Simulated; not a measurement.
# Ba2NiF6: the g tensor from first principles

Aim: the g tensor that the resonance of Ba2NiF6 should show and the anisotropy of its spins, with the hyperfine coupling at the magnetic ion.

Main program and level: unnamed code; DFT, PBE+U, plane-wave PAW, PAW set soft_2, collinear spin, scalar-relativistic.

### 1. The starting structure

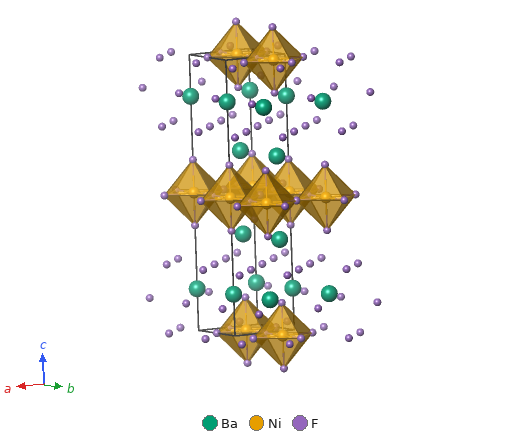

Start, viewed from a free direction; barium teal, nickel orange, fluorine purple. 1×2×1 cells are drawn. This picture shows the conventional cell, with its axes. Some periodic images of atoms are drawn too.

Coordinates:

```cif
data_structure
_symmetry_space_group_name_H-M 'I4/mmm'
_symmetry_Int_Tables_number 139
_cell_length_a 4.1317
_cell_length_b 4.1317
_cell_length_c 16.5068
_cell_angle_alpha 90.000
_cell_angle_beta 90.000
_cell_angle_gamma 90.000
_cell_volume 281.79
loop_
_atom_site_label
_atom_site_type_symbol
_atom_site_symmetry_multiplicity
_atom_site_Wyckoff_symbol
_atom_site_fract_x
_atom_site_fract_y
_atom_site_fract_z
_atom_site_occupancy
Ba1 Ba 4 e 0.00000 0.00000 0.15116 1
Ni1 Ni 2 b 0.50000 0.50000 0.00000 1
F1 F 4 c 0.50000 0.00000 0.00000 1
F2 F 4 d 0.00000 0.50000 0.25000 1
F3 F 4 e 0.00000 0.00000 0.38112 1
```

The structure is a relaxed one from the Materials Project, so its cell can be off by a few per cent.

The primitive cell that is run holds one Ni ion, whose images are parallel to it.

### 2. The main run

One collinear run gives the spin density, also at the nuclei; a second pass then couples the two spin channels by spin-orbit coupling for several directions of the moment, which gives orbital moments and direction energies. U = 5 eV on Ni is meant to offset the tendency of semilocal functionals to spread the spin.

File input.yaml:

```yaml
crystal:
  lattice:
    - [-2.065854, 2.065854, 8.253403]
    - [2.065854, -2.065854, 8.253403]
    - [2.065854, 2.065854, -8.253403]
  atoms:
    - { symbol: Ba, position: [0.151161, 0.151161, 0.0] }
    - { symbol: Ba, position: [0.848839, 0.848839, 0.0] }
    - { symbol: Ni, position: [0.5, 0.5, 0.0], spin: 2.0 }
    - { symbol: F, position: [0.0, 0.5, 0.5] }
    - { symbol: F, position: [0.75, 0.25, 0.5] }
    - { symbol: F, position: [0.25, 0.75, 0.5] }
    - { symbol: F, position: [0.5, 0.0, 0.5] }
    - { symbol: F, position: [0.381119, 0.381119, 0.0] }
    - { symbol: F, position: [0.618881, 0.618881, 0.0] }
magnetization:
  spin_polarized: true
kpoints:
  mp_grid: { grid: [6, 6, 6] }
scf:
  lower_state_search: "off"
  occupations: { method: fermi_dirac, width: 0.01 }
hamiltonian:
  xc: pbe
  hubbard: [{ species: Ni, l: d, u_eff: 5 }]
output:
  efg:
    contact_densities: true
    quadrupole_moments_barn: { Ba: 0.236, Ni: 0.162 }
  forces: true
  eigenstates:
    nscf_kmesh: { grid: [6, 6, 6] }
    top_band: c70
    magnetocrystalline_anisotropy:
      directions:
# [... lines on directions and stored grids left out ...]
```

Started as:

```
$ dft run input.yaml --threads 2 --pin off --max-ram 5120MiB --backend cpu --events-out ev --progress --plain --runs-dir out
```

Numbers of over 12 decimals in the logs are rounded to 6 here.

The log of the run:

```text
basis.fft_grid_basis auto: the FFT boxes are laid along the combinations [[1, -1, 0], [0, 1, 0], [1, 0, 1]] of the cell's own vectors, 5.843, 8.755 and 4.132 Å long. The dense box has 40×60×30 points. Along the cell's own vectors, as sized, it would have 60×60×60, 3.00 times as many. Of the 16 symmetry operations that the crystal satisfies within crystal.symmetry.tolerance (time reversal apart; of a slab, those that  [...]
[...]
Ba: output.efg is read without spin–orbit coupling, which moves field gradients at and beside such atoms by some per cent and up to a factor of two; PAW files take it under magnetization.noncollinear and magnetization.spin_orbit
Engine: dft, aarch64-unknown-linux-gnu
Pseudopotentials: kind: paw
Pseudopotential: Ba, paw, valence charge 10, recommended cutoff 420 eV (normal), Ba.paw
Pseudopotential: Ni, paw, valence charge 18, recommended cutoff 420 eV (normal), Ni.paw
Pseudopotential: F, paw, valence charge 7, recommended cutoff 420 eV (normal), F.paw
Functional definition: PBE
  parameter kappa = 0.804
  parameter beta = 0.066725
  exchange = pbe_x(kappa = kappa, mu = beta*pi^2/3)
  correlation = pbe_c(beta = beta)
Crystal: 9 atoms, lattice volume = 140.894 Å³
Basis set: ecut = 420 eV, 2767 PW (Γ), FFT grids on a1−a2, a2, a1+a3, exchange–correlation on 80×120×60 points (8 copies of the dense FFT grid, shifted against one another)
Bands: 50, of which v1, the nominal top of the filled ones, is band 40 counted from 1 (39 counted from 0)
Symmetry: 16 space group operations
Space group: I4/mmm (ITA 139), of the structure as read, at distance tolerance 5.2e-5 Å
Magnetic group: BNS 139.531 (UNI 1191), of the structure as read, at distance tolerance 5.2e-5 Å
k-points: 30 of 216
Non-local potential: Ba, projectors of the file, l = 0: 3, l = 1: 2, l = 2: 2, l = 3: 2
Non-local potential: Ni, projectors of the file, l = 0: 3, l = 1: 2, l = 2: 3, l = 3: 1
Non-local potential: F, projectors of the file, l = 0: 2, l = 1: 2, l = 2: 1
PAW form: soft (Blöchl's): semilocal exchange-correlation on the pseudo side does not see the compensation charge
PAW one-centre angular grid: Ba, 194 points (default); XC on 64 Gauss nodes
PAW one-centre angular grid: Ni, 590 points (default); XC on 64 Gauss nodes
PAW one-centre angular grid: F, 110 points (default); XC on 64 Gauss nodes
Initial density: superposition of atomic densities (chi_scale 0.1, normalization cell, long waves kept (reshape's long-wave potential 0.13 eV rms))
Starting moments: Σ|m| = 2 μB on 1 of 9 sites
Initial wavefunctions: pseudopotential atomic-orbital guess
Functional: x = pbe(κ = 0.804, μ = 0.219515), c = pbe(β = 0.066725)
SCF iter   1: F=—  HF=-22620.379592 eV  |F-HF|=—  |Δ(HF+E_count)|=         —  Δρ=2.26e-1 (↑1.06e-1 ↓2.26e-1)  dr2=1.15e2  dr2_m=7.41e0  M=0.407 μB ∫|m|=0.443 μB  β_m=0.30  ethr=3.10e-3  ⟨swp⟩=13.6  Hψ=17141  notcnv=0  defer=1
preconditioner: auto → Kerker (q_TF=auto, 2.483 Å⁻¹)  [metal: Δε(μ)=0.019 eV  Ē_g=13.222 eV  σ=0.010 eV  W_gap=0.42  n_scr=42 (ndim 8)  ℏωp=25.8 eV  f_vac=0.000  D(μ)=11.18/eV (n_scr^D=136)]
spin=Collinear: Kerker preconditioning applied to the charge; magnetization (m = ρ↑ − ρ↓) channel mixes plain (no charge-response kernel on spin).
SCF iter   2: F=—  HF=-22599.426156 eV  |F-HF|=—  |Δ(HF+E_count)|=    2.10e1  Δρ=4.06e-2 (↑3.00e-2 ↓4.06e-2)  dr2=4.99e0  dr2_m=5.18e-1  M=1.991 μB ∫|m|=2.001 μB  β_m=0.30  ethr=3.10e-3  ⟨swp⟩=4.6  Hψ=8601  notcnv=0  defer=226
SCF iter   3: F=—  HF=-22599.115164 eV  |F-HF|=—  |Δ(HF+E_count)|=   3.11e-1  Δρ=3.08e-2 (↑1.91e-2 ↓3.08e-2)  dr2=2.59e0  dr2_m=2.97e-1  M=2.000 μB ∫|m|=2.026 μB  β_m=0.30  ethr=3.10e-3  ⟨swp⟩=3.2  Hψ=6474  notcnv=0  defer=233
SCF iter   4: F=—  HF=-22599.230958 eV  |F-HF|=—  |Δ(HF+E_count)|=   1.16e-1  Δρ=1.60e-2 (↑1.15e-2 ↓1.60e-2)  dr2=7.71e-1  dr2_m=1.33e-1  M=2.000 μB ∫|m|=2.035 μB  β_m=0.30  ethr=3.10e-3  ⟨swp⟩=3.7  Hψ=6351  notcnv=0  defer=233
Mixer restart at iter 4: flushing history
spin-set hold released at iteration 4 (the charge has settled, or the pull on large starting moments outlasts its swing): the magnetisation degrees of freedom join the quasi-Newton model from the next iteration; the mixer history was flushed
SCF iter   5: F=—  HF=-22599.620135 eV  |F-HF|=—  |Δ(HF+E_count)|=   3.89e-1  Δρ=1.32e-2 (↑8.78e-3 ↓1.32e-2)  dr2=6.06e-1  dr2_m=7.38e-2  M=2.000 μB ∫|m|=2.041 μB  β_m=0.65  ethr=9.64e-4  ⟨swp⟩=2.3  Hψ=3597  notcnv=0  defer=233
SCF iter   6: F=—  HF=-22600.139218 eV  |F-HF|=—  |Δ(HF+E_count)|=   5.19e-1  Δρ=7.56e-3 (↑7.56e-3 ↓6.44e-3)  dr2=2.73e-1  dr2_m=7.01e-4  M=2.000 μB ∫|m|=2.040 μB  β_m=0.59  ethr=7.58e-4  ⟨swp⟩=4.0  Hψ=6083  notcnv=0  defer=233
SCF iter   7: F=—  HF=-22600.049421 eV  |F-HF|=—  |Δ(HF+E_count)|=   8.98e-2  Δρ=2.39e-3 (↑2.13e-3 ↓2.39e-3)  dr2=1.24e-1  dr2_m=5.45e-4  M=2.000 μB ∫|m|=2.041 μB  β_m=0.72  ethr=3.41e-4  ⟨swp⟩=3.4  Hψ=6492  notcnv=0  defer=230
SCF iter   8: F=—  HF=-22600.033404 eV  |F-HF|=—  |Δ(HF+E_count)|=   1.60e-2  Δρ=1.51e-3 (↑1.46e-3 ↓1.51e-3)  dr2=6.12e-2  dr2_m=2.21e-5  M=2.000 μB ∫|m|=2.038 μB  β_m=0.86  ethr=1.56e-4  ⟨swp⟩=3.3  Hψ=5470  notcnv=0  defer=230
SCF iter   9: F=—  HF=-22600.018199 eV  |F-HF|=—  |Δ(HF+E_count)|=   1.52e-2  Δρ=1.29e-3 (↑1.29e-3 ↓1.23e-3)  dr2=2.34e-2  dr2_m=9.03e-6  M=2.000 μB ∫|m|=2.038 μB  β_m=0.80  ethr=7.66e-5  ⟨swp⟩=4.3  Hψ=5951  notcnv=0  defer=224
SCF iter  10: F=—  HF=-22600.013206 eV  |F-HF|=—  |Δ(HF+E_count)|=   4.99e-3  Δρ=5.46e-4 (↑5.33e-4 ↓5.46e-4)  dr2=9.06e-3  dr2_m=1.34e-5  M=2.000 μB ∫|m|=2.038 μB  β_m=0.90  ethr=2.93e-5  ⟨swp⟩=3.9  Hψ=4898  notcnv=0  defer=223
SCF iter  11: F=—  HF=-22600.010883 eV  |F-HF|=—  |Δ(HF+E_count)|=   2.32e-3  Δρ=5.92e-4 (↑4.24e-4 ↓5.92e-4)  dr2=2.65e-3  dr2_m=4.07e-5  M=2.000 μB ∫|m|=2.039 μB  β_m=0.89  ethr=1.13e-5  ⟨swp⟩=4.5  Hψ=5808  notcnv=0  defer=223
SCF iter  12: F=—  HF=-22600.010284 eV  |F-HF|=—  |Δ(HF+E_count)|=   5.99e-4  Δρ=3.43e-4 (↑2.49e-4 ↓3.43e-4)  dr2=4.70e-4  dr2_m=2.08e-5  M=2.000 μB ∫|m|=2.039 μB  β_m=0.87  ethr=3.31e-6  ⟨swp⟩=4.0  Hψ=5893  notcnv=0  defer=223
SCF iter  13: F=—  HF=-22600.010268 eV  |F-HF|=—  |Δ(HF+E_count)|=   1.63e-5  Δρ=1.33e-4 (↑1.33e-4 ↓1.19e-4)  dr2=9.52e-5  dr2_m=1.93e-7  M=2.000 μB ∫|m|=2.038 μB  β_m=0.94  ethr=5.87e-7  ⟨swp⟩=2.0  Hψ=5471  notcnv=0  defer=223
SCF iter  14: F=—  HF=-22600.010283 eV  |F-HF|=—  |Δ(HF+E_count)|=   1.49e-5  Δρ=4.03e-5 (↑4.03e-5 ↓3.60e-5)  dr2=1.24e-5  dr2_m=2.75e-8  M=2.000 μB ∫|m|=2.038 μB  β_m=0.97  ethr=1.19e-7  ⟨swp⟩=2.0  Hψ=4872  notcnv=0  defer=223
SCF iter  15: F=—  HF=-22600.010290 eV  |F-HF|=—  |Δ(HF+E_count)|=   7.20e-6  Δρ=3.01e-5 (↑3.01e-5 ↓2.83e-5)  dr2=3.27e-6  dr2_m=9.32e-9  M=2.000 μB ∫|m|=2.038 μB  β_m=0.83  ethr=1.56e-8  ⟨swp⟩=2.0  Hψ=5237  notcnv=0  defer=223
SCF iter  16: F=—  HF=-22600.010289 eV  |F-HF|=—  |Δ(HF+E_count)|=   3.67e-7  Δρ=1.11e-5 (↑1.09e-5 ↓1.11e-5)  dr2=5.91e-7  dr2_m=4.70e-10  M=2.000 μB ∫|m|=2.038 μB  β_m=0.91  ethr=4.09e-9  ⟨swp⟩=2.4  Hψ=5203  notcnv=0  defer=223
SCF iter  17: F=—  HF=-22600.010290 eV  |F-HF|=—  |Δ(HF+E_count)|=   4.36e-7  Δρ=6.38e-6 (↑5.98e-6 ↓6.38e-6)  dr2=1.38e-7  dr2_m=3.08e-10  M=2.000 μB ∫|m|=2.038 μB  β_m=0.77  ethr=7.38e-10  ⟨swp⟩=2.0  Hψ=4958  notcnv=0  defer=223
SCF iter  18: F=-22600.010290 eV  HF=-22600.010290 eV  |F-HF|=9.76e-9  |Δ(HF+E_count)|=   3.71e-9  Δρ=2.55e-6 (↑1.92e-6 ↓2.55e-6)  dr2=3.53e-8  dr2_m=3.05e-10  M=2.000 μB ∫|m|=2.038 μB  ethr=1.25e-10  ⟨swp⟩=21.1  Hψ=26371  notcnv=0
SCF 1 converged in 18 iterations: F = -22600.010290 eV  dr2 = 3.53e-8
  greatest PAW one-centre occupation: 1.002 electrons in one spin orbital (limit 2), on the Ni atom at site 2 (counted from 0), in its partial waves of l = 1
NSCF: frozen V_eff on 30 k-points
Magnetocrystalline anisotropy: 0 of 30 k-points coupled
Magnetocrystalline anisotropy: 30 of 30 k-points coupled
WARN: output.eigenstates.magnetocrystalline_anisotropy: its error can be most of it. The directions' energies differ by 3.17e-5 eV, and taking the induced magnetisation to first order in the spin–orbit coupling leaves an estimated error of 3.96e-5 eV. Compare self-consistent runs with magnetization.spin_orbit
SCF converged after 18 iterations
Magnetization: 2.0000 μB (41.0000 up, 39.0000 down)
Absolute magnetization: 2.0369 μB (∫|ρ↑−ρ↓|, with the PAW one-centre terms)
Spin contamination: 0.0014 ħ² per cell (⟨S²⟩ above its minimum at these occupations)
Per-site moments (μB) at R_I (Å): [(-7.472066484973068e-5, 1.085870), (-7.472066484972581e-5, 1.085870), (1.727720, 0.809468), (0.052097, 0.852164775), (0.000611492, 1.085870), (0.000611492, 1.085870), (0.052097, 0.852164775), (0.033704, 0.809468), (0.033704, 0.809468)]
Free energy (F): -22600.010290 eV
Harris-Foulkes:  -22600.010290 eV  (|F-HF|=9.76e-9)
Internal energy: -22600.010290 eV  (E = F + TS)
E sigma→0 (E₀):  -22600.010290 eV
Fermi energy:    7.407330 eV
[...]
--- Forces (eV/Å), atoms counted from 1 ---
  atom   1  Ba     0.00000000     0.00000000     0.12864151
  atom   2  Ba    -0.00000000     0.00000000    -0.12864151
  atom   3  Ni    -0.00000000     0.00000000     0.00000000
  atom   4  F      0.00000000     0.00000000    -0.00000000
  atom   5  F      0.00000000    -0.00000000     0.00000000
  atom   6  F      0.00000000     0.00000000     0.00000000
  atom   7  F      0.00000000     0.00000000     0.00000000
  atom   8  F      0.00000000    -0.00000000    -0.08414638
  atom   9  F      0.00000000     0.00000000     0.08414638
  max |Σ_I F_I| component: 2.78e-17 eV/Å
--- PAW observables at the nuclei: V_zz in 10²¹ V/m², potentials from the cell's mean, atoms counted from 1 ---
[...]
atom   2  Ba V_zz =    +0.413616   η = 0.0000   by run symmetry: allowed   C_q = +2.3603 MHz
            electrostatic potential = -9622.825631 V   contact ρ = 2065454.550252 e/Å³   contact ρ_s (e/Å³): all electrons -0.016020, valence -0.015763
  atom   3  Ni V_zz =    -5.850136   η = 0.0000   by run symmetry: allowed   C_q = -22.9158 MHz
            electrostatic potential = -3566.080594 V   contact ρ = 130384.193398 e/Å³   contact ρ_s (e/Å³): all electrons -1.572119, valence +3.677792
  atom   4  F  V_zz =    +9.100323   η = 0.0554   by run symmetry: allowed
            electrostatic potential = -739.842968 V   contact ρ = 3127.101499 e/Å³   contact ρ_s (e/Å³): all electrons +0.748520, valence +0.871066
[...]
atom   7  F  V_zz =    +9.100323   η = 0.0554   by run symmetry: allowed
            electrostatic potential = -739.842968 V   contact ρ = 3127.101499 e/Å³   contact ρ_s (e/Å³): all electrons +0.748520, valence +0.871066
  atom   8  F  V_zz =    +4.602425   η = 0.0000   by run symmetry: allowed
            electrostatic potential = -740.224064 V   contact ρ = 3127.321756 e/Å³   contact ρ_s (e/Å³): all electrons +0.280745, valence +0.354220
  atom   9  F  V_zz =    +4.602425   η = 0.0000   by run symmetry: allowed
            electrostatic potential = -740.224064 V   contact ρ = 3127.321756 e/Å³   contact ρ_s (e/Å³): all electrons +0.280745, valence +0.354220
--- Band table (eV; the first three rows and the last of 60) ---
[...]
Occupation matrices written to <dir>
```

Wall time 2.6 min (2 threads of Arm Neoverse V2, shared host); peak memory 1 GiB; 5 min of CPU time.

The cell carries 2.00 μB, S = 1 on each ion. Ni (atom 3) has 6 F at 1.96 to 2.07 Å round it and 1.73 μB in its sphere.

Energies and orbital moments by direction:

```csv
direction,energy (meV),orbital moment (μB),on atom 3 (μB)
[1 0 0],0.0000,0.1545,0.1597
[0 1 0],0.0000,0.1545,0.1597
[0 0 1],0.0315,0.1718,0.1760
[1 1 0],-0.0002,0.1544,0.1596
[1 0 1],0.0155,0.1631,0.1678
[0 1 1],0.0155,0.1631,0.1678
[1 1 1],0.0102,0.1602,0.1651
```

With g(n) = 2.0023 + L(n)/S, L and S summed over the cell's ions (S = 1), fitted to a symmetric tensor and averaged over the point group, the principal values are:

```csv
g,axis x,axis y,axis z
2.1568,1.00,0.00,0.00
2.1568,0.00,1.00,0.00
2.1741,0.00,0.00,1.00
```

The direction energies differ by no more than the pass's own estimate of its error, or it warns of them, so no D is read from them.

Isotropic hyperfine couplings from the spin density at the nuclei:

```csv
atom,nucleus,atoms with this value,A_iso (MHz)
4,¹⁹F,2,233.1
8,¹⁹F,2,87.4
3,⁶¹Ni,1,46.6
5,¹⁹F,2,1.0
1,¹³⁷Ba,2,-0.6
```

The ion's own value rests on core polarisation and comes out too small in this program at this level.

### 3. Cost against result

No level is known beforehand to be right for these quantities, so the functional, U and numerical settings are varied. All functionals run on PAW datasets made for PBE.

Times are on 2 threads of Arm Neoverse V2, shared host.

```csv
run,mesh,time,moment (μB),g₁,g₂,g₃,D (MHz),A_iso ⁶¹Ni (MHz),A_iso ¹⁹F (MHz)
PBE+U Ni 5 eV,6×6×6,2.6 min,2.00,2.1568,2.1568,2.1741,-,46.6,233.1
PBE,6×6×6,2.2 min,2.00,2.1416,2.1416,2.1603,16547,40.4,283.9
PBE+U Ni 3 eV,6×6×6,2.3 min,2.00,2.1504,2.1504,2.1686,-,44.5,252.9
r2SCAN,6×6×6,1.8 min,2.00,2.0825,2.0825,2.0889,13071,32.2,279.8
"PBE+U Ni 5 eV, finer mesh",8×8×8,2.8 min,2.00,2.1568,2.1568,2.1741,-,46.6,233.1
```

### 4. A run with a fault

One setting is now spoilt on purpose, to see whether the program objects and how far the results move.

Changes to input.yaml since step 2:

```diff
@@ -21,3 +21,3 @@
   lower_state_search: "off"
-  occupations: { method: fermi_dirac, width: 0.01 }
+  occupations: { method: fermi_dirac, width: 0.4 }
 hamiltonian:
```

The log of the run:

```text
[...]
band count auto-derived: 57 (N_el = 80.0; filled up to band 40; 50 by the electrons, moments and atoms)
[...]
Crystal: 9 atoms, lattice volume = 140.894 Å³
Basis set: ecut = 420 eV, 2767 PW (Γ), FFT grids on a1+a3, a2+a3, a3, exchange–correlation on 60×60×120 points (8 copies of the dense FFT grid, shifted against one another)
Bands: 57, of which v1, the nominal top of the filled ones, is band 40 counted from 1 (39 counted from 0)
[... 1 set-up line as in the run before ...]
[...]
k-points: 30 of 216
[...]
Starting moments: Σ|m| = 2 μB on 1 of 9 sites
[...]
SCF iter   1: F=—  HF=-22621.912262 eV  |F-HF|=—  |Δ(HF+E_count)|=         —  Δρ=2.27e-1 (↑1.08e-1 ↓2.27e-1)  dr2=1.18e2  dr2_m=7.73e0  M=0.134 μB ∫|m|=0.137 μB  β_m=0.30  ethr=3.10e-3  ⟨swp⟩=12.9  Hψ=21146  notcnv=0
[...]
atom   1  Ba     0.00000000     0.00000000     0.11702014
  atom   2  Ba     0.00000000     0.00000000    -0.11702014
  atom   3  Ni     0.00000000     0.00000000     0.00000000
  atom   4  F      0.00000000     0.00000000     0.00000000
  atom   5  F      0.00000000     0.00000000     0.00000000
  atom   6  F      0.00000000     0.00000000     0.00000000
  atom   7  F      0.00000000     0.00000000     0.00000000
  atom   8  F     -0.00000000    -0.00000000    -0.09410375
  atom   9  F     -0.00000000    -0.00000000     0.09410375
  max |Σ_I F_I| component: 6.94e-17 eV/Å
[...]
atom   3  Ni V_zz =    -5.724765   η = 0.0000   by run symmetry: allowed   C_q = -22.4247 MHz
[...]
atom   4  F  V_zz =    +9.088304   η = 0.0566   by run symmetry: allowed
[...]
atom   7  F  V_zz =    +9.088304   η = 0.0566   by run symmetry: allowed
[...]
--- Band table (eV; the first three rows and the last of 60) ---
[...]
Occupation matrices written to <dir>
[key lines of the parts left out:]
SCF converged after 18 iterations
Magnetization: 1.9908 μB (40.9954 up, 39.0046 down)
Free energy (F): -22600.016160 eV
Fermi energy:    7.630328 eV
```

Wall time 2.1 min (2 threads); peak memory 0.87 GiB.

The run ends with a warning (anisotropy in doubt, gradients without spin orbit), and it is unsound (the smearing spills electrons over the gap and shrinks the moment): g averages 2.1631 against 2.1625 and A_iso on Ni (atom 3) is 46.9 MHz against 46.6. The fix: use a width of about 0.01 eV.

### 5. What came out

- spin: S = 1 on Ni (as for Ni²⁺ d⁸), 6 F at 1.96 to 2.07 Å
- g: ⊥ 2.1568, ∥ 2.1741
- A_iso on F, atom 4: 233.1 MHz (¹⁹F)
- A_iso on F, atom 8: 87.4 MHz (¹⁹F)
- A_iso on Ni, atom 3: 46.6 MHz (⁶¹Ni)
- A_iso on F, atom 5: 1.0 MHz (¹⁹F)

In words: As a paramagnet of local spins, Ba2NiF6 has S = 1 on each ion and g = ⊥ 2.1568, ∥ 2.1741 (PBE+U Ni 5 eV); the run puts the contact coupling on Ni at 47 MHz. The shift is positive: in a shell more than half full the orbital moment adds to the spin. The mean g shift is +0.146 at U = 0 eV, +0.154 at U = 3 eV and +0.160 at U = 5 eV. The run with finer mesh moves g by less than 0.0001. Over the levels the principal g values move by up to 0.0852. Over the levels whose D holds up it spans +0.436 cm⁻¹ (+13.1 GHz) to +0.552 cm⁻¹ (+16.5 GHz). Orbital moments are counted in the atomic spheres alone, and such calculations usually give late ions like this one too small a g shift. The contact coupling of a d ion comes from core polarisation, which the runs underestimate, at times by more than half, by the functional and perhaps by the program's treatment of the core; the orbital part of the hyperfine coupling isn't included. Contact couplings are scalar-relativistic, without spin-orbit terms, which matters on the heavy nuclei. The parallel pattern is a device, not a claim about the crystal's order. In it the couplings also hold the fields sent by neighbouring ions, which cancel in part in other patterns, so they aren't those of a dilute ion.

[Logs are printed without paths, hosts, clocks, repeated set-up lines and the standing remarks that a program may print on its own settings, such as how far it seeks lower states.]

[Hosts, paths, dates, database ids (printed as entryN), source tags and the programs' standing remarks are cut or masked in the printed files.]

[A later check with an all-electron program, on Mn²⁺ in one crystal, gave about the same coupling, so for Mn the shortfall against experiment is probably not the program's treatment of the core; other ions were not checked so.]
